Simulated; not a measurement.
# C₃H₃Cl₂F₃: single points with varied inputs

Aim: run C₃H₃Cl₂F₃ under a spread of inputs, and see what each costs and gives.

Method: the settings change from run to run; program: unnamed code, Gaussian basis.

## (1) The geometry

An earlier PBE0-D4 in a triple-zeta def2 set relaxation fixed the geometry.

SMILES `FC(F)(F)CC(Cl)Cl`, 11 atoms, charge 0, spin multiplicity 1.

Atoms are counted from 1 here; the program's logs count them from 0.

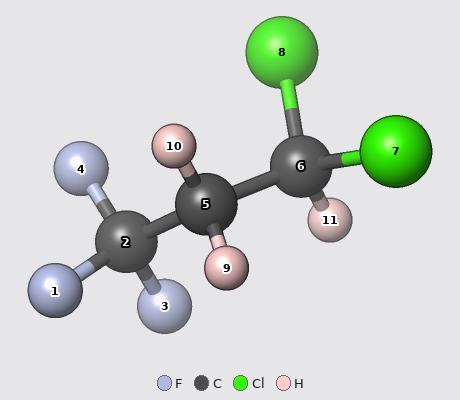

The structure; fluorine light blue, carbon dark grey, chlorine green, hydrogen pink; atoms are numbered from 1 in the order of the file.

Coordinates:

| atom | x (Å) | y (Å) | z (Å) |
| --- | --- | --- | --- |
| F1 | -2.34984 | 0.45836 | -0.43934 |
| C2 | -1.18642 | -0.19481 | -0.55167 |
| F3 | -1.37493 | -1.43362 | -0.07210 |
| F4 | -0.91890 | -0.30626 | -1.85165 |
| C5 | -0.11552 | 0.53923 | 0.22497 |
| C6 | 1.17226 | -0.23417 | 0.41365 |
| Cl7 | 2.16692 | 0.59431 | 1.62823 |
| Cl8 | 2.07458 | -0.42347 | -1.09454 |
| H9 | -0.53614 | 0.74160 | 1.21178 |
| H10 | 0.08013 | 1.49363 | -0.26514 |
| H11 | 0.98783 | -1.23481 | 0.79580 |

## (2) wB97X-V/def2-mTZVP

Options: the search for lower states set to light.

The input, in.yaml:

```yaml
crystal:
  periodic: [false, false, false]
  atoms:
    - {symbol: F, position_ang: [-2.349840, 0.458364, -0.439344]}
    - {symbol: C, position_ang: [-1.186418, -0.194813, -0.551674]}
    - {symbol: F, position_ang: [-1.374926, -1.433624, -0.072096]}
    - {symbol: F, position_ang: [-0.918898, -0.306259, -1.851648]}
    - {symbol: C, position_ang: [-0.115519, 0.539229, 0.224970]}
    - {symbol: C, position_ang: [1.172264, -0.234171, 0.413652]}
    - {symbol: Cl, position_ang: [2.166923, 0.594312, 1.628231]}
    - {symbol: Cl, position_ang: [2.074577, -0.423471, -1.094544]}
    - {symbol: H, position_ang: [-0.536137, 0.741605, 1.211782]}
    - {symbol: H, position_ang: [0.080127, 1.493627, -0.265144]}
    - {symbol: H, position_ang: [0.987834, -1.234808, 0.795805]}
basis:
  gaussian: {orbitals: def2-mTZVP}
hamiltonian: {xc: {name: wB97X-V}}
scf: {lower_state_search: light}
```

Run with:

```sh
$ dft run in.yaml --threads 2 --pin off --events-out ev --progress --plain --max-ram 32768MiB --backend cpu
```

Log:

```text
Functional definition: wB97X-V
  name "wB97X-V"
  cite "Mardirossian & Head-Gordon, Phys. Chem. Chem. Phys. 16, 9904 (2014) doi:10.1039/C3CP54374A"
  cite "Becke, J. Chem. Phys. 107, 8554 (1997) doi:10.1063/1.475007"
  cite "Vydrov & Van Voorhis, J. Chem. Phys. 133, 244103 (2010) doi:10.1063/1.3521275"
  parameter omega = 0.3/bohr
  parameter cx = 0.167
  parameter cx1 = 0.603
  parameter cx2 = 1.194
  parameter css0 = 0.556
  parameter css1 = -0.257
  parameter cos0 = 1.219
  parameter cos1 = -1.850
  parameter b = 6.0
  parameter c = 0.01
  exchange = spin_sum(e_x_unif_sr(omega)*poly(b97_u_x, 1 - cx, cx1, cx2)) + cx*exact_x_sr(omega) + exact_x_lr(omega)
  correlation = spin_sum(e_c_pw_same_spin*poly(b97_u_same, css0, css1))
      + integral(e_c_pw_opposite_spin*poly(b97_u_opposite, cos0, cos1)) + vv10(b, c)
1571 factors; their error is unknown
352 factors; integrals over basis functions are off by at most 4.0e-6 eV
mean field evaluation 1: about -36349.9500 eV, gradient 4.8e1 eV
mean field evaluation 2: about -36351.0801 eV, gradient 4.6e1 eV
mean field evaluation 4: about -36353.8138 eV, gradient 1.8e0 eV
mean field evaluation 8: about -36353.8287 eV, gradient 8.7e-2 eV
mean field evaluation 16: about -36353.8921 eV, gradient 2.7e-4 eV
mean field -36353.89206015 eV, -1335.9808916574 hartree, gradient 3.0e-5 eV, S^2 0.000000; 0 other end points of the search recorded, 0 dependent functions left out
reference -36353.89205849 eV, -1335.9808915963 hartree; 41, 41 occupied and 126, 126 virtual orbitals, 1571 factors
Total energy: -36353.89205849 eV, -1335.9808915963 hartree
```

Wall time 9.5 s (2 threads of AMD EPYC 7R13, shared host); peak memory 0.59 GiB.

## (3) B2GP-PLYP/def2-SVPD

Options: multiplicity 3.

Changes to in.yaml since step 2:

```diff
@@ -15,4 +15,4 @@
 basis:
-  gaussian: {orbitals: def2-mTZVP}
-hamiltonian: {xc: {name: wB97X-V}}
-scf: {lower_state_search: light}
+  gaussian: {orbitals: def2-SVPD}
+magnetization: {spin_polarized: true, initial_magnetization: 2}
+hamiltonian: {xc: {name: B2GP-PLYP}}
```

Same command.

Log, shortened:

```text
Functional definition: B2GP-PLYP
  name "B2GP-PLYP"
  cite "Karton, Tarnopolsky, Lamère, Schatz & Martin, J. Phys. Chem. A 112, 12868 (2008) doi:10.1021/jp801805p"
  cite "Becke, Phys. Rev. A 38, 3098 (1988) doi:10.1103/PhysRevA.38.3098"
  cite "Lee, Yang & Parr, Phys. Rev. B 37, 785 (1988) doi:10.1103/PhysRevB.37.785"
[...]
1996 factors; integrals over basis functions are off by at most 1.1e-3 eV
[...]
mean field -36297.54796348 eV, -1333.9102842964 hartree, gradient 6.4e-6 eV, S^2 2.012023; 4 other end points of the search recorded, 0 dependent functions left out
16 core orbitals not correlated: weight in the atoms' cores, before any rotation towards them, 1.000 or more for the frozen orbitals, at most 0.000 for the correlated occupied ones
reference -36297.54810547 eV, -1333.9102895142 hartree; 26, 24 occupied and 165, 167 virtual orbitals, 1996 factors
second order -40.22282864 eV of doubles, -0.00000000 eV of singles
Total energy: -36312.02832378 eV, -1334.4424277220 hartree
```

Run time: 61 s. Hardware: 2 threads of AMD EPYC 7R13, shared host; peak memory 1.2 GiB.

⟨S²⟩ 2.012.

## (4) LC-wPBE/def2-mTZVPP

This run has atoms shaken by 0.08 Å, high accuracy.

The input, in.yaml:

```yaml
crystal:
  periodic: [false, false, false]
  atoms:
    - {symbol: F, position_ang: [-2.320434, 0.480888, -0.391318]}
    - {symbol: C, position_ang: [-1.125154, -0.211128, -0.592976]}
    - {symbol: F, position_ang: [-1.441046, -1.572293, -0.260624]}
    - {symbol: F, position_ang: [-0.868660, -0.411182, -1.860583]}
    - {symbol: C, position_ang: [-0.144864, 0.410060, 0.149490]}
    - {symbol: C, position_ang: [1.184202, -0.273913, 0.331861]}
    - {symbol: Cl, position_ang: [2.145461, 0.540253, 1.641261]}
    - {symbol: Cl, position_ang: [2.075250, -0.448185, -1.089333]}
    - {symbol: H, position_ang: [-0.551966, 0.697607, 1.194956]}
    - {symbol: H, position_ang: [0.057927, 1.574517, -0.290855]}
    - {symbol: H, position_ang: [1.060078, -1.243836, 0.679561]}
basis:
  gaussian: {orbitals: def2-mTZVPP}
hamiltonian: {xc: {name: LC-wPBE}}
accuracy: high
output: {forces: true}
```

Same command.

Log, shortened:

```text
Functional definition: LC-wPBE
  name "LC-wPBE"
  cite "Vydrov & Scuseria, J. Chem. Phys. 125, 234109 (2006) doi:10.1063/1.2409292"
  cite "Heyd & Scuseria, J. Chem. Phys. 120, 7274 (2004) doi:10.1063/1.1668634"
  cite "Ernzerhof & Perdew, J. Chem. Phys. 109, 3313 (1998) doi:10.1063/1.476928"
  cite "Perdew, Burke & Ernzerhof, Phys. Rev. Lett. 77, 3865 (1996) doi:10.1103/PhysRevLett.77.3865"
  parent pbe
[...]
4077 factors; integrals over basis functions are off by at most 2.1e-8 eV
820 factors; integrals over basis functions are off by at most 2.2e-9 eV
[...]
mean field -36346.73791082 eV, -1335.7179815189 hartree, gradient 6.3e-8 eV, S^2 0.000000; 0 other end points of the search recorded, 0 dependent functions left out
[...]
reference -36346.73791082 eV, -1335.7179815189 hartree; 41, 41 occupied and 157, 157 virtual orbitals, 4077 factors
[...]
Atom 1 at    -1.125154    -0.211128    -0.592976 Å, force    -5.533877    -4.227380    -1.561553 eV/Å
Atom 2 at    -1.441046    -1.572293    -0.260624 Å, force     0.570735     1.985618     1.095487 eV/Å
Atom 3 at    -0.868660    -0.411182    -1.860583 Å, force     0.091074     1.438565    -1.369976 eV/Å
Atom 4 at    -0.144864     0.410060     0.149490 Å, force     3.557299     6.543659     3.771452 eV/Å
Atom 5 at     1.184202    -0.273913     0.331861 Å, force    -0.156109     1.296329     1.221356 eV/Å
Atom 6 at     2.145461     0.540253     1.641261 Å, force    -0.491762    -0.126418    -0.625325 eV/Å
Atom 7 at     2.075250    -0.448185    -1.089333 Å, force     1.188845     0.131274    -1.760291 eV/Å
Atom 8 at    -0.551966     0.697607     1.194956 Å, force     0.514465    -0.916250    -1.692892 eV/Å
Atom 9 at     0.057927     1.574517    -0.290855 Å, force    -0.631777    -3.491860     0.846651 eV/Å
Atom 10 at     1.060078    -1.243836     0.679561 Å, force    -0.503470    -1.789882     0.937373 eV/Å
Dipole moment:     0.101912     0.211680     0.166335 e Å
```

It took 21 s on 2 threads of AMD EPYC 7R13, shared host; peak memory 1.4 GiB.

Largest force 8.349 eV/Å, dipole 1.38 D.

## (5) BLYP/def2-mTZVP

Set apart from the defaults: atoms shaken by 0.08 Å, D3(BJ) with three-body dispersion, high accuracy, the search for lower states set to light.

The input, in.yaml:

```yaml
crystal:
  periodic: [false, false, false]
  atoms:
    - {symbol: F, position_ang: [-2.252079, 0.624874, -0.361844]}
    - {symbol: C, position_ang: [-1.334970, -0.230511, -0.414883]}
    - {symbol: F, position_ang: [-1.290189, -1.307810, -0.031172]}
    - {symbol: F, position_ang: [-0.802541, -0.251011, -1.896274]}
    - {symbol: C, position_ang: [-0.225427, 0.561371, 0.372833]}
    - {symbol: C, position_ang: [1.266022, -0.237023, 0.386121]}
    - {symbol: Cl, position_ang: [2.157081, 0.713815, 1.671325]}
    - {symbol: Cl, position_ang: [1.993906, -0.409915, -0.804300]}
    - {symbol: H, position_ang: [-0.399421, 0.655301, 1.412081]}
    - {symbol: H, position_ang: [0.187481, 1.406052, -0.400760]}
    - {symbol: H, position_ang: [0.921168, -1.245752, 0.789368]}
basis:
  gaussian: {orbitals: def2-mTZVP}
hamiltonian: {xc: {name: BLYP}, dispersion: d3bjatm}
accuracy: high
scf: {lower_state_search: light}
output: {forces: true}
```

Same command.

Log, shortened:

```text
Functional definition: BLYP
  name "BLYP"
  cite "Becke, Phys. Rev. A 38, 3098 (1988) doi:10.1103/PhysRevA.38.3098"
  cite "Lee, Yang & Parr, Phys. Rev. B 37, 785 (1988) doi:10.1103/PhysRevB.37.785"
[...]
3430 factors; integrals over basis functions are off by at most 2.5e-8 eV
[...]
mean field -36352.27110727 eV, -1335.9213227378 hartree, gradient 3.5e-8 eV, S^2 0.000000; 0 other end points of the search recorded, 0 dependent functions left out
[...]
reference -36352.27116367 eV, -1335.9213248103 hartree; 41, 41 occupied and 126, 126 virtual orbitals, 3430 factors
Total energy: -36352.91654114 eV, -1335.9450419952 hartree
Atom 0 at    -2.252079     0.624874    -0.361844 Å, force    -6.437983     1.227957    -0.617534 eV/Å
Atom 1 at    -1.334970    -0.230511    -0.414883 Å, force     9.657504    12.911603    -4.169866 eV/Å
Atom 2 at    -1.290189    -1.307810    -0.031172 Å, force    -3.040718   -14.227403     3.852361 eV/Å
Atom 3 at    -0.802541    -0.251011    -1.896274 Å, force    -1.444687    -0.216471     1.520063 eV/Å
Atom 4 at    -0.225427     0.561371     0.372833 Å, force     4.675206     0.416894    -4.624091 eV/Å
Atom 5 at     1.266022    -0.237023     0.386121 Å, force   -12.580658     0.377666    15.708182 eV/Å
Atom 6 at     2.157081     0.713815     1.671325 Å, force     0.723965     0.432742     1.386026 eV/Å
Atom 7 at     1.993906    -0.409915    -0.804300 Å, force    10.266673    -2.045487   -17.189295 eV/Å
Atom 8 at    -0.399421     0.655301     1.412081 Å, force    -0.775102     0.977492     0.877697 eV/Å
Atom 9 at     0.187481     1.406052    -0.400760 Å, force    -1.791702    -0.731458     2.525571 eV/Å
Atom 10 at     0.921168    -1.245752     0.789368 Å, force     0.747502     0.876463     0.730886 eV/Å
Dipole moment:    -0.307706    -0.270428     0.187404 e Å
```

Run time: 13 s. Hardware: 2 threads of AMD EPYC 7R13, shared host; peak memory 0.73 GiB.

Largest force 20.129 eV/Å, dipole 2.16 D.

## (6) B3LYP/def2-TZVPP

Set apart from the defaults: atoms shaken by 0.15 Å, D3(BJ) with three-body dispersion.

The input, in.yaml:

```yaml
crystal:
  periodic: [false, false, false]
  atoms:
    - {symbol: F, position_ang: [-2.252158, 0.383935, -0.694341]}
    - {symbol: C, position_ang: [-1.107344, 0.072048, -0.510731]}
    - {symbol: F, position_ang: [-1.241879, -1.370023, -0.157709]}
    - {symbol: F, position_ang: [-0.708092, -0.279439, -1.909524]}
    - {symbol: C, position_ang: [-0.329049, 0.437590, 0.241779]}
    - {symbol: C, position_ang: [1.333525, -0.301169, 0.557847]}
    - {symbol: Cl, position_ang: [2.097008, 0.439852, 1.618168]}
    - {symbol: Cl, position_ang: [2.101759, -0.593109, -0.892879]}
    - {symbol: H, position_ang: [-0.755961, 0.814805, 1.107602]}
    - {symbol: H, position_ang: [0.059044, 1.312240, -0.342441]}
    - {symbol: H, position_ang: [0.949078, -1.189384, 0.791242]}
basis:
  gaussian: {orbitals: def2-TZVPP}
hamiltonian: {xc: {name: B3LYP}, dispersion: d3bjatm}
output: {forces: true}
```

Run with:

```sh
$ dft run in.yaml --threads 2 --pin off --events-out ev --progress --plain --max-ram 32768MiB --backend cuda --devices 0, --max-vram 18GiB
```

Log, shortened:

```text
Functional definition: B3LYP
  name "B3LYP"
  cite "Stephens, Devlin, Chabalowski & Frisch, J. Phys. Chem. 98, 11623 (1994) doi:10.1021/j100096a001"
  cite "Becke, Phys. Rev. A 38, 3098 (1988) doi:10.1103/PhysRevA.38.3098"
  cite "Lee, Yang & Parr, Phys. Rev. B 37, 785 (1988) doi:10.1103/PhysRevB.37.785"
  cite "Vosko, Wilk & Nusair, Can. J. Phys. 58, 1200 (1980) doi:10.1139/p80-159"
[...]
1811 factors; their error is unknown
[...]
mean field -36354.93331894 eV, -1336.0191572120 hartree, gradient 6.0e-5 eV, S^2 0.000000; 0 other end points of the search recorded, 0 dependent functions left out
[...]
reference -36354.93357344 eV, -1336.0191665648 hartree; 41, 41 occupied and 271, 271 virtual orbitals, 1811 factors
Total energy: -36355.45889953 eV, -1336.0384719426 hartree
Atom 0 at    -2.252158     0.383935    -0.694341 Å, force    -7.013329     3.913571    -0.051865 eV/Å
Atom 1 at    -1.107344     0.072048    -0.510731 Å, force   -10.855443   -17.008859   -17.812293 eV/Å
Atom 2 at    -1.241879    -1.370023    -0.157709 Å, force    -0.679522    -1.181615     0.858937 eV/Å
Atom 3 at    -0.708092    -0.279439    -1.909524 Å, force     0.819509     1.792478     1.025611 eV/Å
Atom 4 at    -0.329049     0.437590     0.241779 Å, force    20.154286    11.740633    13.221185 eV/Å
Atom 5 at     1.333525    -0.301169     0.557847 Å, force    -7.312170    -1.712096    -5.907946 eV/Å
Atom 6 at     2.097008     0.439852     1.618168 Å, force     4.732560     5.070133     6.970682 eV/Å
Atom 7 at     2.101759    -0.593109    -0.892879 Å, force     1.552787    -0.099566    -2.828261 eV/Å
Atom 8 at    -0.755961     0.814805     1.107602 Å, force    -0.358219     0.473074     1.971628 eV/Å
Atom 9 at     0.059044     1.312240    -0.342441 Å, force     0.199234     0.504158     0.953725 eV/Å
Atom 10 at     0.949078    -1.189384     0.791242 Å, force    -1.239693    -3.491911     1.598599 eV/Å
Dipole moment:     0.261402     0.516939     0.626333 e Å
```

Wall time 6.5 s (1 × H100 (card shared with other runs) with 2 threads of AMD EPYC 7R13, shared host); peak host memory 0.91 GiB.

Largest force 26.915 eV/Å, dipole 4.10 D.

(Continued in part 2 of 2.)
